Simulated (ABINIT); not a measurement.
**A GW chain in ABINIT: AlAs (F-43m)**

How does a plane-wave GW calculation on AlAs (F-43m) run from the first input to the gap?

Main program and level: ABINIT 10.8.3; PBE and many-body steps on it, plane waves.

**The experiments to reproduce.**

- Gap 3.018 eV: lowest direct gap at Gamma; earlier measurement quoted from literature, technique not stated; 300 K; bulk crystal (pure AlAs, literature value used as model input) (quoted in “Simultaneous Measurement of Mid-Infrared Refractive Indices in Thin-Film Heterostructures: Methodology and Results for GaAs/AlGaAs”, 2023, arxiv:2301.08293).

## (1) The starting structure

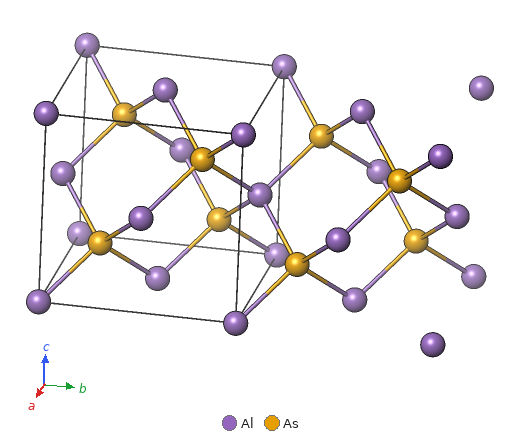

The cell as given, slightly off an axis (aluminium purple, arsenic orange). 1×2×1 cells are drawn. This picture shows the conventional cell, with its axes. Bonds to atoms that aren't drawn are left out. Some periodic images of atoms are drawn too.

The cell and positions come from the Crystallography Open Database and are kept as given unless a step says otherwise.

## (2) Ground state

This step: ABINIT 10.8.3; DFT, PBE with spin-orbit coupling, plane waves, norm-conserving pseudopotentials.

The ground-state density comes first.

run.abi reads:

```
acell 3*1.0 Angstrom
rprim 
  0.000000000000 2.830400000000 2.830400000000
  2.830400000000 0.000000000000 2.830400000000
  2.830400000000 2.830400000000 -0.000000000000
ntypat 2
znucl 13 33
natom 2
typat 1 2
xred 
  0.000000000000 0.000000000000 0.000000000000
  0.250000000000 0.250000000000 0.250000000000
pp_dirpath "pseudos"
pseudos "Al.upf, As.upf"
ecut 44
nspinor 2
ngkpt 6 6 6
nshiftk 1
shiftk 0 0 0
kptopt 1
chksymbreak 0
nband 36
occopt 1
tolvrs 1e-10
nstep 60
prtwf 0
indata_prefix "in"
outdata_prefix "out"
tmpdata_prefix "tmp"
```

Run with:

```bash
$ OMP_NUM_THREADS=1 mpirun -n 4 abinit run.abi > log
```

Numbers of over 12 decimals in the logs are rounded to 6 here.

The program printed:

```text
.Version 10.8.3 of ABINIT. v10.8.2 released Aug 2026.

 Symmetries : space group F-4 3 m (#216); Bravais cF (face-center cubic)
================================================================================
 Values of the parameters that define the memory need of the present run
     intxc =       0    ionmov =       0      iscf =       7    lmnmax =      14
     lnmax =      14     mgfft =      48  mpssoang =       5    mqgrid =    3001
     natom =       2  nloc_mem =       1    nspden =       1   nspinor =       2
    nsppol =       1      nsym =      24    n1xccc =    2501    ntypat =       2
    occopt =       1   xclevel =       2
-    mband =          36        mffmem =           1         mkmem =           4
       mpw =        4314          nfft =      110592          nkpt =          16
================================================================================
  Rough estimation (10% accuracy) of disk space for files :
================================================================================

--------------------------------------------------------------------------------
------------- Echo of variables that govern the present computation ------------
--------------------------------------------------------------------------------
 -outvars: echo values of preprocessed input variables --------
            acell      1.8897261259E+00  1.8897261259E+00  1.8897261259E+00 Bohr

      chksymbreak           0
             ecut      4.40000000E+01 Hartree
-          fftalg         312

              ixc     -101130
              kpt      0.00000000E+00  0.00000000E+00  0.00000000E+00
                       1.66666667E-01  0.00000000E+00  0.00000000E+00
                       3.33333333E-01  0.00000000E+00  0.00000000E+00
                       5.00000000E-01  0.00000000E+00  0.00000000E+00
                       1.66666667E-01  1.66666667E-01  0.00000000E+00
                       3.33333333E-01  1.66666667E-01  0.00000000E+00
                       5.00000000E-01  1.66666667E-01  0.00000000E+00
                      -3.33333333E-01  1.66666667E-01  0.00000000E+00
                      -1.66666667E-01  1.66666667E-01  0.00000000E+00
   [... 5 further rows ...]
                      -3.33333333E-01  3.33333333E-01  1.66666667E-01
                      -3.33333333E-01  5.00000000E-01  1.66666667E-01
         kptrlatt        6    0    0      0    6    0      0    0    6
          kptrlen      4.53850618E+01
P           mkmem           4
            natom           2
            nband          36
            ngfft          48      48      48
             nkpt          16
          nspinor           2
            nstep          60
             nsym          24
           ntypat           2
              occ      1.000000  1.000000  1.000000  1.000000  1.000000  1.000000
                       1.000000  1.000000  1.000000  1.000000  1.000000  1.000000
                       1.000000  1.000000  1.000000  1.000000  1.000000  1.000000
                       1.000000  1.000000  1.000000  1.000000  1.000000  1.000000
                       1.000000  1.000000  0.000000  0.000000  0.000000  0.000000
                       0.000000  0.000000  0.000000  0.000000  0.000000  0.000000
            prtwf           0
            rprim      0.0000000000E+00  2.8304000000E+00  2.8304000000E+00
[...]
spgroup         216

           tolvrs      1.00000000E-10

             xred      0.0000000000E+00  0.0000000000E+00  0.0000000000E+00
[...]
znucl       13.00000   33.00000

================================================================================

 chkinp: Checking input parameters for consistency.

================================================================================
== DATASET  1 ==================================================================
-   mpi_nproc: 4, omp_nthreads: 1 (-1 if OMP is not activated)

--- !DatasetInfo
iteration_state: {dtset: 1, }
dimensions: {natom: 2, nkpt: 16, mband: 36, nsppol: 1, nspinor: 2, nspden: 1, mpw: 4314, }
cutoff_energies: {ecut:  44.0, pawecutdg:  -1.0, }
electrons: {nelect:   2.60000000E+01, charge:   0.00000000E+00, occopt:   1.00000000E+00, tsmear:   1.00000000E-02, }

 Real(R)+Recip(G) space primitive vectors, cartesian coordinates (Bohr,Bohr^-1):
 R(1)=  0.0000000  5.3486808  5.3486808  G(1)= -0.0934810  0.0934810  0.0934810
 R(2)=  5.3486808  0.0000000  5.3486808  G(2)=  0.0934810 -0.0934810  0.0934810
 R(3)=  5.3486808  5.3486808  0.0000000  G(3)=  0.0934810  0.0934810 -0.0934810
 Unit cell volume ucvol=  3.0603426E+02 bohr^3
 Angles (23,13,12)=  6.00000000E+01  6.00000000E+01  6.00000000E+01 degrees

 getcut: wavevector=  0.0000  0.0000  0.0000  ngfft=  48  48  48
         ecut(hartree)=     44.000   => boxcut(ratio)=   2.12514

--- Pseudopotential description ------------------------------------------------
- Al Generated using ONCVPSP code by D. R. Hamann
- 13.00000   3.00000  180423                  znucl, zion, pspdat
12 -101130 2 -1 1876                          pspcod,pspxc,lmax,lloc,mmax
     nproj     2     3     2     0
     spin-orbit psp
        nprojso     4     3     0
  pspatm : epsatm=    4.08388406
         --- l  ekb(1:nproj) -->
[...]
1    7.297014    0.832643    0.000200
[...]
spin-orbit 1    0.215873    0.096617   -0.000767   -0.000075
  spin-orbit 2    0.018130    0.013569   -0.000026
 pspatm: atomic psp has been read  and splines computed

   7.50460850E+02                                ecore*ucvol(ha*bohr**3)
--------------------------------------------------------------------------------

_setup2: Arith. and geom. avg. npw (full set) are    4268.069    4268.053

================================================================================

--- !BeginCycle
iteration_state: {dtset: 1, }
solver: {iscf: 7, nstep: 60, nline: 4, wfoptalg: 0, }
tolerances: {tolvrs: 1.00E-10, }

     iter   Etot(hartree)      deltaE(h)  residm     vres2
 ETOT  1  -305.79198267606    -3.058E+02 1.539E+00 1.193E+02
 ETOT  2  -307.49422225347    -1.702E+00 7.788E-02 5.224E+02
 ETOT  3  -307.54565705118    -5.143E-02 3.285E-02 1.322E+02
 ETOT  4  -307.56162190033    -1.596E-02 4.465E-03 2.615E-01
 ETOT  5  -307.56166131302    -3.941E-05 5.175E-03 1.930E-01
 ETOT  6  -307.56168046306    -1.915E-05 5.225E-03 2.060E-03
 ETOT  7  -307.56168063625    -1.732E-07 1.704E-03 1.567E-04
 ETOT  8  -307.56168064996    -1.371E-08 1.311E-03 9.734E-07
 ETOT  9  -307.56168065008    -1.177E-10 9.382E-04 1.576E-08
 ETOT 10  -307.56168065004     4.167E-11 6.969E-04 9.188E-10
 ETOT 11  -307.56168065006    -2.086E-11 7.522E-04 2.172E-11

 At SCF step   11       vres2   =  2.17E-11 < tolvrs=  1.00E-10 =>converged.

 Cartesian components of stress tensor (hartree/bohr^3)
  sigma(1 1)=  1.67419181E-04  sigma(3 2)=  0.00000000E+00
  sigma(2 2)=  1.67419181E-04  sigma(3 1)=  0.00000000E+00
  sigma(3 3)=  1.67419181E-04  sigma(2 1)=  0.00000000E+00

--- !ResultsGS
iteration_state: {dtset: 1, }
comment   : Summary of ground state results
lattice_vectors:
- [  0.0000000,   5.3486808,   5.3486808, ]
- [  5.3486808,   0.0000000,   5.3486808, ]
- [  5.3486808,   5.3486808,  -0.0000000, ]
lattice_lengths: [   7.56418,    7.56418,    7.56418, ]
lattice_angles: [ 60.000,  60.000,  60.000, ] # degrees, (23, 13, 12)
lattice_volume:   3.0603426E+02
convergence: {deltae: -2.086E-11, res2:  2.172E-11, residm:  7.522E-04, diffor: null, }
etotal    :  -3.07561681E+02
entropy   :   0.00000000E+00
fermie    :   1.66598242E-01
cartesian_stress_tensor: # hartree/bohr^3
- [  1.67419181E-04,   0.00000000E+00,   0.00000000E+00, ]
- [  0.00000000E+00,   1.67419181E-04,   0.00000000E+00, ]
- [  0.00000000E+00,   0.00000000E+00,   1.67419181E-04, ]
pressure_GPa:  -4.9256E+00
xred      :
- [  0.0000E+00,   0.0000E+00,   0.0000E+00, Al]
- [  2.5000E-01,   2.5000E-01,   2.5000E-01, As]
cartesian_forces: # hartree/bohr
- [  5.15504439E-26,   5.15504439E-26,  -1.54651332E-25, ]
- [ -5.15504439E-26,  -5.15504439E-26,   1.54651332E-25, ]
force_length_stats: {min:   1.70973480E-25, max:   1.70973480E-25, mean:   1.70973480E-25, }

 Integrated electronic density in atomic spheres:
 ------------------------------------------------
 Atom  Sphere_radius  Integrated_density
    1        2.00000          0.89324390
    2        2.00000         20.42826834
================================================================================

 ----iterations are completed or convergence reached----

 Mean square residual over all n,k,spin=   21.866E-07; max=  75.224E-05
 reduced coordinates (array xred) for    2 atoms
       0.000000000000      0.000000000000      0.000000000000
       0.250000000000      0.250000000000      0.250000000000
 rms dE/dt=  7.7987E-25; max dE/dt=  1.1029E-24; dE/dt below (all hartree)
    1       0.000000000000      0.000000000000     -0.000000000000
    2       0.000000000000      0.000000000000      0.000000000000

 cartesian coordinates (angstrom) at end:
    1      0.000000     0.000000     0.000000
    2      1.415200     1.415200     1.415200

 cartesian forces (hartree/bohr) at end:
    1      0.000000     0.000000    -0.000000
    2     -0.000000    -0.000000     0.000000
 frms,max,avg= 9.8711585E-26 1.5465133E-25   0.000E+00  0.000E+00  0.000E+00 h/b

 cartesian forces (eV/Angstrom) at end:
    1      0.000000     0.000000    -0.000000
    2     -0.000000    -0.000000     0.000000
 frms,max,avg= 5.0759538E-24 7.9524912E-24   0.000E+00  0.000E+00  0.000E+00 e/A
 length scales=  1.889726125908  1.889726125908  1.889726125908 bohr
              =  1.000000000000  1.000000000000  1.000000000000 angstroms
 prteigrs : about to open file out_EIG
 Fermi (or HOMO) energy (hartree) =   0.16660   Average Vxc (hartree)=  -0.34176
 Eigenvalues (hartree) for nkpt=  16  k points:
 kpt#   1, nband= 36, wtk=  0.00463, kpt=  0.0000  0.0000  0.0000 (reduced coord)
  -6.59962   -6.59962   -4.64296   -4.64296   -4.45838   -4.45838   -4.45838   -4.45838
  -1.11681   -1.11681   -1.11681   -1.11681   -1.09027   -1.09027   -1.09000   -1.09000
  -1.09000   -1.09000   -0.27329   -0.27329    0.15565    0.15565    0.16660    0.16660
   0.16660    0.16660    0.23823    0.23823    0.31995    0.31995    0.32115    0.32115
   0.32115    0.32115    0.48942    0.49230
 prteigrs : prtvol=0 or 1, do not print more k-points.

--- !EnergyTerms
iteration_state     : {dtset: 1, }
comment             : Components of total free energy in Hartree
kinetic             :  1.37093199056785E+02
hartree             :  1.42537348115821E+02
xc                  : -2.87447033707928E+01
Ewald energy        : -1.20465356001332E+02
psp_core            :  2.45221190464378E+00
local_psp           : -3.63415496687632E+02
non_local_psp       : -7.70188836675503E+01
total_energy        : -3.07561680650057E+02
total_energy_eV     : -8.36917968663176E+03
band_energy         : -5.13944603108446E+01

 Cartesian components of stress tensor (hartree/bohr^3)
  sigma(1 1)=  1.67419181E-04  sigma(3 2)=  0.00000000E+00
  sigma(2 2)=  1.67419181E-04  sigma(3 1)=  0.00000000E+00
  sigma(3 3)=  1.67419181E-04  sigma(2 1)=  0.00000000E+00

-Cartesian components of stress tensor (GPa)         [Pressure= -4.9256E+00 GPa]
- sigma(1 1)=  4.92564235E+00  sigma(3 2)=  0.00000000E+00
- sigma(2 2)=  4.92564235E+00  sigma(3 1)=  0.00000000E+00
- sigma(3 3)=  4.92564235E+00  sigma(2 1)=  0.00000000E+00

== END DATASET(S) ==============================================================
================================================================================

 -outvars: echo values of variables after computation  --------
           etotal     -3.0756168065E+02
            nband          36
             nkpt          16
          spgroup         216
 [... the other variables as echoed above ...]

 Calculation completed.
```

Wall time 57 s (4 MPI ranks of Arm Neoverse V2, shared host); peak memory 0.42 GiB.

This step gave:

```
total energy               : -8369.1797 eV
gap                        : 1.337 eV
k of the valence top       : 0, 0, 0
k of the conduction bottom : 0.5, 0.5, 0
least direct gap           : 1.949 eV
pressure                   : -4.926 GPa
```

The gap is indirect, with the least direct gap 0.61 eV higher.

The cutoff was set for levels, not for stress, so the pressure can be off by some GPa.

(Continued in part 2 of 3.)

[Paths, hosts, dates, memory and timing lines, banners, echoed tables and standing remarks are left out of the program output.]

[Logs are printed without paths, hosts, clocks, repeated set-up lines and the standing remarks that a program may print on its own settings, such as how far it seeks lower states.]

[Runs of the session that timed out or met a known fault of the program may be left out.]

[Hosts, paths, dates, database ids (printed as entryN), source tags and the programs' standing remarks are cut or masked in the printed files.]

[G0W0 gaps are taken among the corrected bands and points alone; a level outside them can change the order at an edge.]

[Where the unnamed code stands beside ABINIT at settings called matched, ABINIT's density can come from a denser mesh and the files from another edition; pairs whose starting gaps differed by over 0.03 eV were left out, so agreement reads better than it is.]
